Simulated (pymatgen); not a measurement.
# X-ray powder lines of EuFe₂As₂

EuFe₂As₂ is tetragonal, space group I4/mmm (No. 139). What is shown is a simulation from the crystal structure: Mo Kα₁ radiation (0.7093 Å), from 1° to 30°, kinematic theory, the atoms at rest. Lines under 1 % of the strongest are left out.

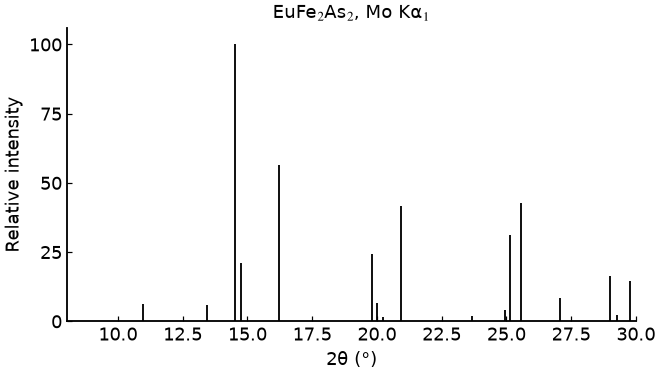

**Which spacing of lattice planes gives the strongest line?** d = λ / (2 sin θ) = 0.7093 / (2 × sin 7.255°) = 2.808 Å; the planes are (103).

**Where would the line at 20.92° stand with Cu Kα radiation (1.54184 Å)?** The spacing stays at 1.953 Å, so sin θ = 1.54184 / (2 × 1.953) = 0.3947 and 2θ = 46.5°.

**(200) stands at 20.92° and (008) at 27.07°. What are a and c of this tetragonal cell?** (200) gives a = d√(h² + k²) = 1.953 × 2.000 = 3.91 Å; (008) gives c = 8d = 8 × 1.516 = 12.13 Å.

Cost of the run (pymatgen, X-ray powder pattern, EuFe2As2): 1.3 s of wall time on 1 thread of Arm Neoverse V2, shared host.
